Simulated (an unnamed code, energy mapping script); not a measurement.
# Spin model of MnAu from collinear orders

How strongly do the moments of MnAu couple under LDA? The plan is to run several orders and fit a Heisenberg model.

Calculated with the unnamed code; LDA; plane waves, collinear spin, no spin–orbit coupling.

In doubt: warnings of the run leave room for a lower electronic state (steps 2, 5, 6), so energies may not be the lowest and differences between runs may mislead.

## 1. The structure

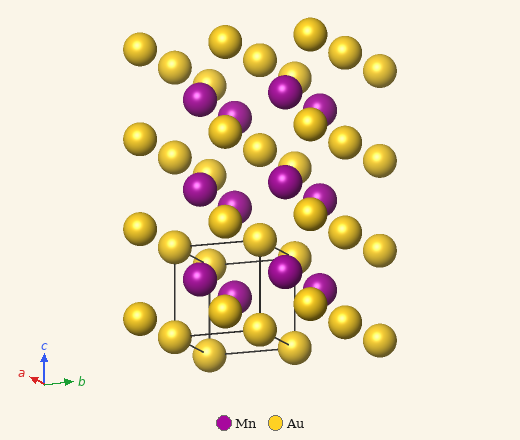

The cell as given, from a free direction (manganese purple, gold yellow). 2×2×3 cells are drawn. Some periodic images of atoms are drawn too.

As a file:

```cif
data_structure
_symmetry_space_group_name_H-M 'Pm-3m'
_symmetry_Int_Tables_number 221
_cell_length_a 3.2078
_cell_length_b 3.2078
_cell_length_c 3.2078
_cell_angle_alpha 90.000
_cell_angle_beta 90.000
_cell_angle_gamma 90.000
_cell_volume 33.01
loop_
_atom_site_label
_atom_site_type_symbol
_atom_site_symmetry_multiplicity
_atom_site_Wyckoff_symbol
_atom_site_fract_x
_atom_site_fract_y
_atom_site_fract_z
_atom_site_occupancy
Mn1 Mn 1 b 0.50000 0.50000 0.50000 1
Au1 Au 1 a 0.00000 0.00000 0.00000 1
```

The cell comes from a database of computed structures, and need not be the one that the compound takes in experiment.

A plain semilocal functional is the cheapest rung. It tends to spread open shells too far.

## 2. Order 1: parallel, cell A of 4 atoms

The parallel order is the zero of energy for this cell and mesh.

Contents of input.yaml:

```yaml
crystal:
  lattice:
    - [3.20775807, 0.0, 0.0]
    - [0.0, 3.20775807, 0.0]
    - [0.0, 0.0, 6.41551614]
  atoms:
    - { symbol: Mn, position: [0.5, 0.5, 0.25], spin: 3.5 }
    - { symbol: Mn, position: [0.5, 0.5, 0.75], spin: 3.5 }
    - { symbol: Au, position: [0.0, 0.0, 0.0] }
    - { symbol: Au, position: [0.0, 0.0, 0.5] }
magnetization:
  spin_polarized: true
kpoints:
  mp_grid: { grid: [12, 12, 6] }
hamiltonian:
  xc: lda
scf:
  occupations: { method: fermi_dirac, width: 0.1 }
output:
  eigenvalues: true
```

Launch:

```console
$ dft run input.yaml --threads 4 --pin off --max-ram 8192MiB --backend cpu --events-out ev --progress --plain --runs-dir out
```

Numbers of over 12 decimals in the logs are rounded to 6 here.

The program printed:

```text
Engine: dft, aarch64-unknown-linux-gnu
Pseudopotentials: kind: paw
Pseudopotential: Mn, paw, valence charge 15, recommended cutoff 420 eV (normal), Mn.paw
Pseudopotential: Au, paw, valence charge 19, recommended cutoff 420 eV (normal), Au.paw
Functional definition: SPW92
  exchange = slater_x
  correlation = pw_c
Crystal: 4 atoms, lattice volume = 66.014 Å³
Basis set: ecut = 420 eV, 1261 PW (Γ)
Bands: 45, of which v1, the nominal top of the filled ones, is band 34 counted from 1 (33 counted from 0)
Symmetry: 32 space group operations
Space group: Pm-3m (ITA 221), of the structure as read, at distance tolerance 4.0e-5 Å
Magnetic group: BNS 221.92 (UNI 1594), of the structure as read, at distance tolerance 4.0e-5 Å
k-points: 112 of 864
Non-local potential: Mn, projectors of the file, l = 0: 3, l = 1: 2, l = 2: 3, l = 3: 1
Non-local potential: Au, projectors of the file, l = 0: 3, l = 1: 2, l = 2: 2, l = 3: 1
PAW form: soft (Blöchl's): semilocal exchange-correlation on the pseudo side does not see the compensation charge
PAW frozen core: Mn, regenerated for the run's functional, and the local potential with it (the file was generated under x = pbe(κ = 0.804, μ = 0.219515), c = pbe(β = 0.066725))
PAW frozen core: Au, regenerated for the run's functional, and the local potential with it (the file was generated under x = pbe(κ = 0.804, μ = 0.219515), c = pbe(β = 0.066725))
PAW one-centre angular grid: Mn, 590 points (default); XC on 64 Gauss nodes
PAW one-centre angular grid: Au, 590 points (default); XC on 64 Gauss nodes
Initial density: superposition of atomic densities (chi_scale 0.1, normalization cell, long waves kept (reshape's long-wave potential 0.00 eV rms))
Starting moments: Σ|m| = 7 μB on 2 of 4 sites
Initial wavefunctions: pseudopotential atomic-orbital guess
Functional: x = slater, c = lda
SCF iter   1: F=—  HF=-33419.645925 eV  |F-HF|=—  |Δ(HF+E_count)|=         —  Δρ=1.96e-1 (↑1.64e-1 ↓1.96e-1)  dr2=1.26e2  dr2_m=2.95e-1  M=6.874 μB ∫|m|=6.887 μB  β_m=0.30  ethr=3.10e-3  ⟨swp⟩=5.6  Hψ=32269  notcnv=0  defer=41
Mixer restart at iter 1: flushing history
preconditioner: auto → Kerker (q_TF=auto, 2.742 Å⁻¹)  [metal: Δε(μ)=0.002 eV  Ē_g=6.873 eV  σ=0.100 eV  W_gap=0.01  n_scr=16 (ndim 8)  ℏωp=27.4 eV  f_vac=0.000  D(μ)=8.79/eV (n_scr^D=150)]
spin=Collinear: Kerker preconditioning applied to the charge; magnetization (m = ρ↑ − ρ↓) channel mixes plain (no charge-response kernel on spin).
SCF iter   2: F=—  HF=-33413.615974 eV  |F-HF|=—  |Δ(HF+E_count)|=    6.03e0  Δρ=6.02e-2 (↑6.02e-2 ↓5.06e-2)  dr2=1.25e1  dr2_m=3.67e-1  M=7.621 μB ∫|m|=7.702 μB  β_m=0.35  ethr=3.10e-3  ⟨swp⟩=3.8  Hψ=23620  notcnv=0  defer=288
SCF iter   3: F=—  HF=-33411.675984 eV  |F-HF|=—  |Δ(HF+E_count)|=    1.94e0  Δρ=3.17e-2 (↑3.17e-2 ↓2.47e-2)  dr2=2.03e0  dr2_m=2.27e-1  M=7.766 μB ∫|m|=7.891 μB  β_m=0.52  ethr=3.10e-3  ⟨swp⟩=2.5  Hψ=17671  notcnv=0  defer=329
SCF iter   4: F=—  HF=-33411.113453 eV  |F-HF|=—  |Δ(HF+E_count)|=   5.63e-1  Δρ=1.81e-2 (↑9.82e-3 ↓1.81e-2)  dr2=2.46e-1  dr2_m=2.45e-2  M=7.902 μB ∫|m|=8.077 μB  β_m=0.62  ethr=2.99e-3  ⟨swp⟩=3.1  Hψ=18983  notcnv=0  defer=335
SCF iter   5: F=—  HF=-33411.257876 eV  |F-HF|=—  |Δ(HF+E_count)|=   1.44e-1  Δρ=1.29e-2 (↑3.51e-3 ↓1.29e-2)  dr2=1.57e-1  dr2_m=1.86e-2  M=8.005 μB ∫|m|=8.186 μB  β_m=0.81  ethr=3.62e-4  ⟨swp⟩=2.8  Hψ=19992  notcnv=0  defer=338
SCF iter   6: F=—  HF=-33411.288959 eV  |F-HF|=—  |Δ(HF+E_count)|=   3.11e-2  Δρ=5.58e-3 (↑1.19e-3 ↓5.58e-3)  dr2=3.60e-2  dr2_m=4.35e-3  M=8.059 μB ∫|m|=8.239 μB  β_m=0.91  ethr=2.32e-4  ⟨swp⟩=2.0  Hψ=13000  notcnv=0  defer=338
SCF iter   7: F=—  HF=-33411.284771 eV  |F-HF|=—  |Δ(HF+E_count)|=   4.19e-3  Δρ=2.45e-3 (↑1.15e-3 ↓2.45e-3)  dr2=4.71e-3  dr2_m=1.59e-3  M=8.061 μB ∫|m|=8.242 μB  β_m=0.82  ethr=5.30e-5  ⟨swp⟩=1.5  Hψ=11317  notcnv=0  defer=336
SCF iter   8: F=—  HF=-33411.284185 eV  |F-HF|=—  |Δ(HF+E_count)|=   5.85e-4  Δρ=1.16e-3 (↑4.75e-4 ↓1.16e-3)  dr2=1.43e-3  dr2_m=2.79e-4  M=8.061 μB ∫|m|=8.242 μB  β_m=0.91  ethr=6.93e-6  ⟨swp⟩=1.1  Hψ=10341  notcnv=0  defer=335
SCF iter   9: F=—  HF=-33411.284014 eV  |F-HF|=—  |Δ(HF+E_count)|=   1.71e-4  Δρ=3.60e-4 (↑1.19e-4 ↓3.60e-4)  dr2=1.19e-4  dr2_m=2.65e-5  M=8.062 μB ∫|m|=8.243 μB  β_m=0.95  ethr=2.10e-6  ⟨swp⟩=1.7  Hψ=11561  notcnv=0  defer=335
SCF iter  10: F=—  HF=-33411.283999 eV  |F-HF|=—  |Δ(HF+E_count)|=   1.51e-5  Δρ=2.58e-5 (↑1.67e-5 ↓2.58e-5)  dr2=6.11e-7  dr2_m=1.65e-7  M=8.062 μB ∫|m|=8.243 μB  β_m=0.98  ethr=1.75e-7  ⟨swp⟩=2.0  Hψ=13871  notcnv=0  defer=335
SCF iter  11: F=—  HF=-33411.283999 eV  |F-HF|=—  |Δ(HF+E_count)|=   4.22e-8  Δρ=3.12e-6 (↑3.12e-6 ↓2.54e-6)  dr2=1.64e-8  dr2_m=1.24e-10  M=8.062 μB ∫|m|=8.243 μB  β_m=0.99  ethr=8.99e-10  ⟨swp⟩=2.0  Hψ=14315  notcnv=0  defer=335
SCF iter  12: F=-33411.283999 eV  HF=-33411.283999 eV  |F-HF|=1.64e-9  |Δ(HF+E_count)|=   2.66e-9  Δρ=1.15e-6 (↑7.22e-7 ↓1.15e-6)  dr2=2.34e-9  dr2_m=7.60e-11  M=8.062 μB ∫|m|=8.243 μB  ethr=2.41e-11  ⟨swp⟩=8.0  Hψ=39144  notcnv=0
SCF 1 converged in 12 iterations: F = -33411.283999 eV  dr2 = 2.34e-9
  greatest PAW one-centre occupation: 1.003 electrons in one spin orbital (limit 2), on the Mn atom at site 1 (counted from 0), in its partial waves of l = 1
WARN: an SCF from antiferromagnetic starting moments (-3.86, 3.86, 0.00, 0.00 Bohr magnetons, atom by atom) was not made, by what the run has read of turns of its moments that order reads lower: the deck asks for what bars it, or types moments that do (magnetization.spin_polarized, in the input reference, names some of the keys), or the run goes by scf.lower_state_search: light, the default, which as a rule tries one only behind a close that has lost an order of both signs, or on which an open d or half-filled 4f shell of a PAW file has lost a moment that was set nearer to Hund's than to what is left; [rest of the remark cut]
SCF converged after 12 iterations
Magnetization: 8.0622 μB (38.0311 up, 29.9689 down)
Absolute magnetization: 8.2452 μB (∫|ρ↑−ρ↓|, with the PAW one-centre terms)
Spin contamination: 0.2174 ħ² per cell (⟨S²⟩ above its minimum at these occupations)
Per-site moments (μB) at R_I (Å): [(3.815116, 1.145925), (3.815116, 1.145925), (0.099068, 1.145925), (0.099068, 1.145925)]
Free energy (F): -33411.283999 eV
Harris-Foulkes:  -33411.283999 eV  (|F-HF|=1.64e-9)
Internal energy: -33411.189332 eV  (E = F + TS)
E sigma→0 (E₀):  -33411.236666 eV
Entropy (-TS):   -0.094667 eV (-23.667 meV/atom)
Fermi energy:    17.000317 eV
--- Per-component energies (eV) ---
  E_band       = -981.613323
  E_kinetic    = 1809.024994
  E_local      = -7437.040513  (includes V_loc(G=0)·N_el)
  E_nonlocal   = 664.376032
  E_hartree    = 3079.681633
  E_xc         = -675.317921
  E_vxc        = -835.533556  (∫ρ·V_xc dr)
  E_paw        = -21338.114812  (= ΣΔE_a)
  E_vpaw       = -1341.806835  (= ΣTr[D̂ρ^β])
  E_aug_tail   = 0.002659  (compensation charges beyond the density's cutoff)
  E_ewald      = -9515.614746
  E_core_change = 1.813341  (= ΣΔE_core)
  E_smearing   = -0.094667  (= −TS)
  E_closure    = -0.000000  (closes the sum)
  Σ components = -33411.283999   (vs F -33411.283999, Δ=0.00e0)
--- Band table (eV; the first three rows and the last of 224) ---
  k-point 0 ↑: bands = [... 30 lower, 14.4853, 14.8166, 14.8166, 14.8376, 15.0059, 15.6724, 15.6724, 15.6724, ... 7 higher]
  k-point 1 ↑: bands = [... 30 lower, 14.5483, 14.7644, 14.8369, 14.9497, 15.0632, 15.5695, 15.5695, 15.6358, ... 7 higher]
  k-point 2 ↑: bands = [... 30 lower, 14.7294, 14.7294, 14.8914, 15.0026, 15.2060, 15.3115, 15.3115, 15.5317, ... 7 higher]
  k-point 111 ↓: bands = [... 30 lower, 16.0542, 16.0542, 18.4492, 18.4492, 18.9856, 18.9856, 20.7026, 20.7026, ... 7 higher]
```

It took 14 s on 4 threads of Arm Neoverse V1, shared host; peak memory 0.73 GiB.

Spin moment in the sphere by atom:

```tsv
atom	spin moment in the sphere (μB)
Mn1	3.82
Mn2	3.82
Au3	0.10
Au4	0.10
```

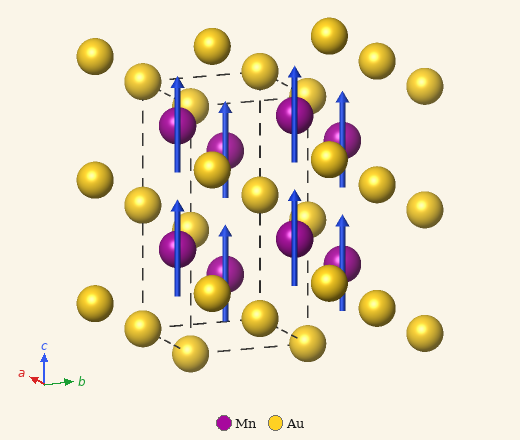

Spin moment in the sphere as arrows, the longest 3.82 μB. Up and down stand for the sign. Arrows give size and sign along the axis of quantisation, drawn up and down the page. 2×2×1 cells are drawn. Some periodic images of atoms are drawn too.

The run ends ferromagnetic.

## 3. Run 2 (compensated +−; cell A, 4 atoms)

This order reverses 2 of the 6 neighbours at 3.21 Å, 8 of the 12 neighbours at 4.54 Å and 8 of the 8 neighbours at 5.56 Å, counted for an average magnetic atom.

input.yaml: that of step 2 with these lines changed.

```diff
@@ -7,3 +7,3 @@
     - { symbol: Mn, position: [0.5, 0.5, 0.25], spin: 3.5 }
-    - { symbol: Mn, position: [0.5, 0.5, 0.75], spin: 3.5 }
+    - { symbol: Mn, position: [0.5, 0.5, 0.75], spin: -3.5 }
     - { symbol: Au, position: [0.0, 0.0, 0.0] }
```

The program printed:

```text
[...]
Crystal: 4 atoms, lattice volume = 66.014 Å³
Basis set: ecut = 420 eV, 1261 PW (Γ)
Bands: 45, of which v1, the nominal top of the filled ones, is band 34 counted from 1 (33 counted from 0)
Symmetry: 16 space group operations
[...]
k-points: 112 of 864
[...]
Starting moments: Σ|m| = 7 μB on 2 of 4 sites
Starting magnetic order: antiferromagnet; a translation exchanges its spin sublattices: spin-degenerate at every k-point
[...]
the translation (0, 0, 0.5) carries every atom to within crystal.symmetry.tolerance of an atom of its element with the starting moment reversed, but both spin channels are solved: the dense FFT box has an odd point count along it
SCF iter   1: F=—  HF=-33419.876511 eV  |F-HF|=—  |Δ(HF+E_count)|=         —  Δρ=1.79e-1 (↑1.79e-1 ↓1.79e-1)  dr2=1.26e2  dr2_m=9.99e-2  M=-0.000 μB ∫|m|=6.135 μB  β_m=0.30  ethr=3.10e-3  ⟨swp⟩=5.2  Hψ=32684  notcnv=0  defer=127
[...]
SCF iter  13: F=-33411.477848 eV  HF=-33411.477848 eV  |F-HF|=1.82e-10  |Δ(HF+E_count)|=  9.90e-10  Δρ=5.53e-7 (↑4.50e-7 ↓5.53e-7)  dr2=3.90e-10  dr2_m=2.01e-11  M=-0.000 μB ∫|m|=8.176 μB  ethr=1.21e-11  ⟨swp⟩=8.3  Hψ=38334  notcnv=0
SCF 1 converged in 13 iterations: F = -33411.477848 eV  dr2 = 3.90e-10
[...]
SCF converged after 13 iterations
Magnetization: -0.0000 μB (34.0000 up, 34.0000 down)
Absolute magnetization: 8.1948 μB (∫|ρ↑−ρ↓|, with the PAW one-centre terms)
[...]
Per-site moments (μB) at R_I (Å): [(3.827962, 1.145925), (-3.827962, 1.145925), (-6.489220630762317e-8, 1.145925), (-6.489220648847635e-8, 1.145925)]
Free energy (F): -33411.477848 eV
[...]
Internal energy: -33411.402786 eV  (E = F + TS)
E sigma→0 (E₀):  -33411.440317 eV
Entropy (-TS):   -0.075062 eV (-18.765 meV/atom)
Fermi energy:    16.991829 eV
[...]
--- Band table (eV; the first three rows and the last of 224) ---
  k-point 0 ↑: bands = [... 30 lower, 14.9850, 14.9850, 15.2923, 15.3311, 17.3296, 18.2051, 18.2051, 18.4999, ... 7 higher]
  k-point 1 ↑: bands = [... 30 lower, 14.9855, 14.9855, 15.3416, 15.7979, 17.3209, 18.1455, 18.1455, 18.5257, ... 7 higher]
  k-point 2 ↑: bands = [... 30 lower, 14.9865, 14.9865, 15.3624, 16.8266, 17.3032, 18.0329, 18.0329, 18.5492, ... 7 higher]
  k-point 111 ↓: bands = [... 30 lower, 15.2934, 15.6261, 15.9117, 15.9117, 18.4022, 18.9907, 19.4613, 19.4613, ... 7 higher]
```

Elapsed: 17 s, on 4 threads; peak memory 0.75 GiB.

Spin moment in the sphere by atom:

```tsv
atom	spin moment in the sphere (μB)
Mn1	3.83
Mn2	-3.83
Au3	0.00
Au4	0.00
```

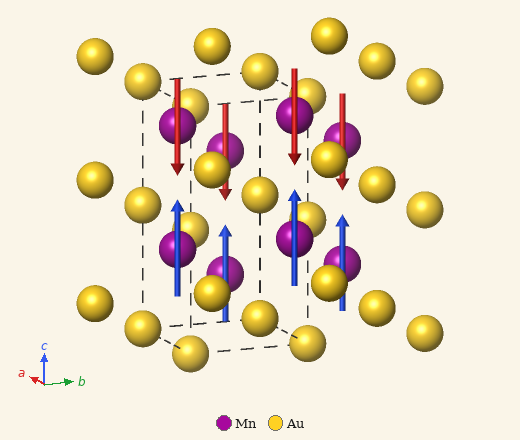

Spin moment in the sphere as arrows, the longest 3.83 μB. Up and down stand for the sign. Arrows give size and sign along the axis of quantisation, drawn up and down the page. The two directions have two colours. 2×2×1 cells are drawn. Some periodic images of atoms are drawn too.

The run ends antiferromagnetic, 101.83 meV a magnetic atom below the parallel order of its cell (energies taken at zero occupation width, not the printed F).

## 4. Run 3 (parallel; cell B, 4 atoms)

A new cell needs its own zero of energy.

This run holds the same structure in another cell (b 3.208 → 4.536 Å, c 6.416 → 4.536 Å).

input.yaml, the sections that differ from step 3:

```yaml
crystal:
  lattice:
    - [-3.20775807, 0.0, 0.0]
    - [0.0, 3.20775807, 3.20775807]
    - [0.0, 3.20775807, -3.20775807]
  atoms:
    - { symbol: Mn, position: [0.5, 0.5, 0.0], spin: 3.5 }
    - { symbol: Mn, position: [0.5, 0.0, 0.5], spin: 3.5 }
    - { symbol: Au, position: [0.0, 0.0, 0.0] }
    - { symbol: Au, position: [0.0, 0.5, 0.5] }
kpoints:
  mp_grid: { grid: [12, 9, 9] }
# magnetization, hamiltonian, scf, output: as in step 3
```

The program printed:

```text
[...]
Crystal: 4 atoms, lattice volume = 66.014 Å³
Basis set: ecut = 420 eV, 1275 PW (Γ)
Bands: 45, of which v1, the nominal top of the filled ones, is band 34 counted from 1 (33 counted from 0)
Symmetry: 32 space group operations
[...]
k-points: 105 of 972
[...]
Starting moments: Σ|m| = 7 μB on 2 of 4 sites
[...]
k-point 0 ↑: bands = [... 30 lower, 14.9334, 15.3183, 15.6730, 15.6739, 15.6739, 15.9012, 15.9012, 16.1086, ... 7 higher]
  k-point 1 ↑: bands = [... 30 lower, 14.8968, 15.1529, 15.5456, 15.5790, 15.6109, 15.6800, 15.8105, 15.8938, ... 7 higher]
  k-point 2 ↑: bands = [... 30 lower, 14.8268, 14.9077, 15.0183, 15.2317, 15.3224, 15.5651, 15.6980, 15.8726, ... 7 higher]
  k-point 104 ↓: bands = [... 30 lower, 16.5163, 16.8127, 17.9960, 18.0361, 18.7920, 18.8093, 18.9445, 18.9451, ... 7 higher]
[key lines of the parts left out:]
SCF converged after 12 iterations
Magnetization: 8.0700 μB (38.0350 up, 29.9650 down)
Free energy (F): -33411.286374 eV
Fermi energy:    17.004148 eV
```

Run time: 12 s. Hardware: 4 threads; peak memory 0.71 GiB.

The run ends ferromagnetic. For each magnetic atom its energy differs from the parallel run of the first cell by -2.10 meV, an error that one common reference would have brought in.

## 5. Compensated +− start in cell B (4 atoms)

This order reverses 4 of the 6 neighbours at 3.21 Å, 8 of the 12 neighbours at 4.54 Å and 0 of the 8 neighbours at 5.56 Å, counted for an average magnetic atom.

input.yaml: that of step 4 with these lines changed.

```diff
@@ -7,3 +7,3 @@
     - { symbol: Mn, position: [0.5, 0.5, 0.0], spin: 3.5 }
-    - { symbol: Mn, position: [0.5, 0.0, 0.5], spin: 3.5 }
+    - { symbol: Mn, position: [0.5, 0.0, 0.5], spin: -3.5 }
     - { symbol: Au, position: [0.0, 0.0, 0.0] }
```

The program printed:

```text
[...]
Crystal: 4 atoms, lattice volume = 66.014 Å³
Basis set: ecut = 420 eV, 1275 PW (Γ)
Bands: 45, of which v1, the nominal top of the filled ones, is band 34 counted from 1 (33 counted from 0)
Symmetry: 16 space group operations
[...]
k-points: 105 of 972
[...]
Starting moments: Σ|m| = 7 μB on 2 of 4 sites
[...]
k-point 0 ↑: bands = [... 30 lower, 15.8069, 15.8069, 16.3247, 16.3247, 17.1168, 17.8334, 18.2702, 18.7509, ... 7 higher]
  k-point 1 ↑: bands = [... 30 lower, 15.6968, 15.7228, 15.8063, 16.5779, 17.3522, 17.8044, 18.3443, 18.6418, ... 7 higher]
  k-point 2 ↑: bands = [... 30 lower, 15.0419, 15.4169, 15.8049, 17.0173, 17.3886, 17.7374, 18.3840, 18.6336, ... 7 higher]
  k-point 104 ↓: bands = [... 30 lower, 15.5859, 15.9241, 16.2146, 16.5367, 16.6738, 17.2478, 17.5877, 18.1395, ... 7 higher]
[key lines of the parts left out:]
SCF converged after 12 iterations
Magnetization: 0.0000 μB (34.0000 up, 34.0000 down)
Free energy (F): -33411.143559 eV
Fermi energy:    17.070216 eV
```

The job ended after 8.6 s (4 threads; peak memory 0.69 GiB).

The run ends antiferromagnetic, 79.08 meV a magnetic atom above the parallel order of its cell (energies taken at zero occupation width, not the printed F).

## 6. Run 5 (parallel; cell C, 4 atoms)

A new cell needs its own zero of energy.

This run holds the same structure in another cell (a 3.208 → 4.536 Å, α 90.0 → 60.0°, β 90.0 → 60.0°, γ 90.0 → 60.0°).

input.yaml, the sections that differ from step 5:

```yaml
crystal:
  lattice:
    - [-3.20775807, 0.0, -3.20775807]
    - [0.0, -3.20775807, -3.20775807]
    - [-3.20775807, -3.20775807, 0.0]
  atoms:
    - { symbol: Mn, position: [0.25, 0.25, 0.25], spin: 3.5 }
    - { symbol: Mn, position: [0.75, 0.75, 0.75], spin: 3.5 }
    - { symbol: Au, position: [0.5, 0.5, 0.5] }
    - { symbol: Au, position: [0.0, 0.0, 0.0] }
kpoints:
  mp_grid: { grid: [10, 10, 10] }
# magnetization, hamiltonian, scf, output: as in step 5
```

The program printed:

```text
[...]
Crystal: 4 atoms, lattice volume = 66.014 Å³
Basis set: ecut = 420 eV, 1243 PW (Γ)
Bands: 45, of which v1, the nominal top of the filled ones, is band 34 counted from 1 (33 counted from 0)
Symmetry: 96 space group operations
[...]
k-points: 47 of 1000
[...]
Starting moments: Σ|m| = 7 μB on 2 of 4 sites
[...]
k-point 0 ↑: bands = [... 30 lower, 14.8153, 14.8153, 15.3421, 15.3421, 15.6719, 15.6719, 15.6719, 20.0641, ... 7 higher]
  k-point 1 ↑: bands = [... 30 lower, 14.7997, 14.7997, 15.3237, 15.3237, 15.4781, 15.6386, 15.6386, 19.7349, ... 7 higher]
  k-point 2 ↑: bands = [... 30 lower, 14.7683, 14.7683, 15.0333, 15.2695, 15.2695, 15.5459, 15.5459, 18.7014, ... 7 higher]
  k-point 46 ↓: bands = [... 30 lower, 17.3073, 17.5600, 17.6216, 17.6849, 18.0380, 18.4346, 18.5130, 18.6609, ... 7 higher]
[key lines of the parts left out:]
SCF converged after 12 iterations
Magnetization: 8.0907 μB (38.0454 up, 29.9546 down)
Free energy (F): -33411.284257 eV
Fermi energy:    17.004015 eV
```

Wall time 6.1 s (4 threads); peak memory 0.54 GiB.

The run ends ferromagnetic. For each magnetic atom its energy differs from the parallel run of the first cell by -0.35 meV, an error that one common reference would have brought in.

[end of part 1 of 2]

[Logs and program files are shortened in this print: banners, set-up blocks, solver, clock and traceback lines can be left out without a mark of their own.]

[Logs are printed without paths, hosts, clocks, repeated set-up lines and the standing remarks that a program may print on its own settings, such as how far it seeks lower states.]

[Hosts, paths, dates, database ids (printed as entryN), source tags and the programs' standing remarks are cut or masked in the printed files.]

[Where a cell is said to come from a database of computed structures, the database is the Materials Project.]
